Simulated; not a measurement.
# Vibrational spectrum of crystalline GaGeTe

GaGeTe (space group R3̄m, No. 166), a = 4.050 Å and c = 34.913 Å. Frequencies computed with PBEsol from force constants that density-functional perturbation theory gave on 3 × 3 × 3 wavevectors (a plane-wave cutoff of 420 eV and 9 × 9 × 9 k-points), at the computed lattice constants. The density of states beside it is slightly smoothed.

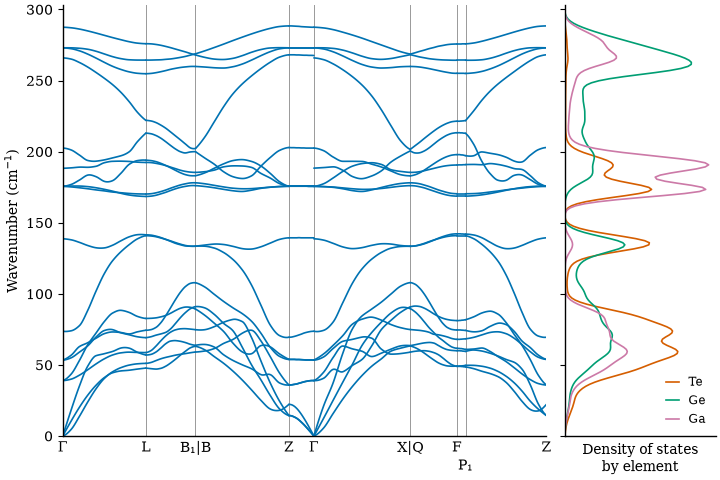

The primitive cell holds six atoms, which makes 18 branches: three acoustic ones and 15 optical ones. The highest frequency on these lines is 288 cm⁻¹, at Z. Between 142 and 168 cm⁻¹ there are no modes; this gap parts the lower 9 branches from the upper 9. Along Γ–Z, for example, the two lowest branches coincide: they are the transverse acoustic pair, which reaches 14.4 cm⁻¹ at Z. With these modes the heat capacity at 300 K is 95 % of the Dulong–Petit value.

Measured cost: 37 s on 1 × NVIDIA GB200 (shared by up to 2 runs) with 16 threads of Arm Neoverse V2, shared host (DFPT phonons, PBEsol, GaGeTe, 6 atoms, k-mesh 9×9×9, cutoff 420 eV, q-mesh 3×3×3).
